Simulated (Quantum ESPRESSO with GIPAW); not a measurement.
# ¹⁹F MAS NMR of Rb₂MgF₄ from first principles

Rb₂MgF₄ (space group I4/mmm, No. 139). GIPAW with PBEsol, as programmed for Quantum ESPRESSO, gave the shielding tensors, after the atoms had been relaxed in the given cell. Shifts (zero: CFCl₃) follow from the shieldings by a line fitted to 14 measured values of other solids, which scatter about it by 7.1 ppm. The spectrum is drawn from the tensors for spinning at 40 kHz in 9.4 T, with lines 2.0 ppm wide; couplings between nuclei are left out.

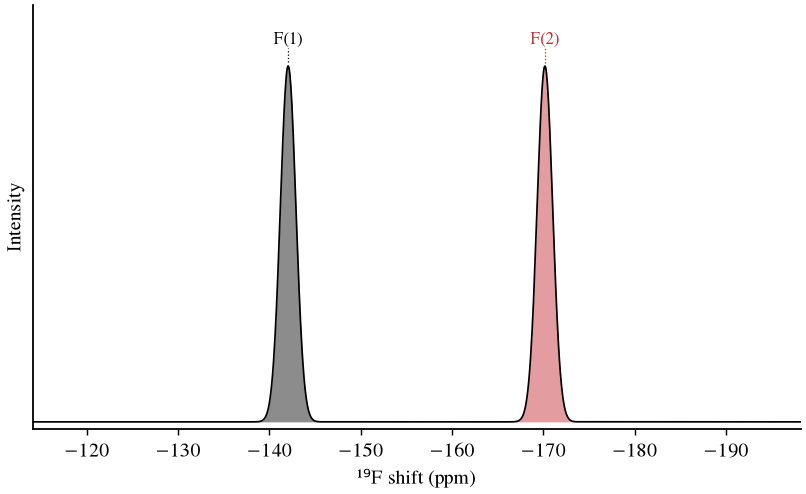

```
site                            neighbours  atoms in the computed cell  shift (ppm)
F(1)  one Mg and five Rb at 2.01 to 2.86 Å                           2       −142.1
F(2)  two Mg and four Rb at 2.02 to 2.88 Å                           2       −170.2
```

Each line's area counts the atoms of its site, here 1 : 1 from left to right. F(2) is the most shielded site and therefore stands farthest to the right. The structure is taken as given: this run doesn't tell whether it is the form that the compound takes at room conditions.

Wall times in the study that this comes from, which may hold more runs than are used here (PBEsol, Rb2MgF4, 7 atoms, k-mesh 5×5×5, cutoff 65 Ry), all on 4 MPI ranks of Arm Neoverse V1, shared host:

| program | run | wall time |
| --- | --- | --- |
| Quantum ESPRESSO's pw.x | SCF | 92 s |
| Quantum ESPRESSO's gipaw.x | NMR shieldings | 24 min |

Each time is that of one step. Some steps read the files of earlier runs, which need not all be listed here.

[This study's Quantum ESPRESSO runs used a patched development version (8.0dev).]
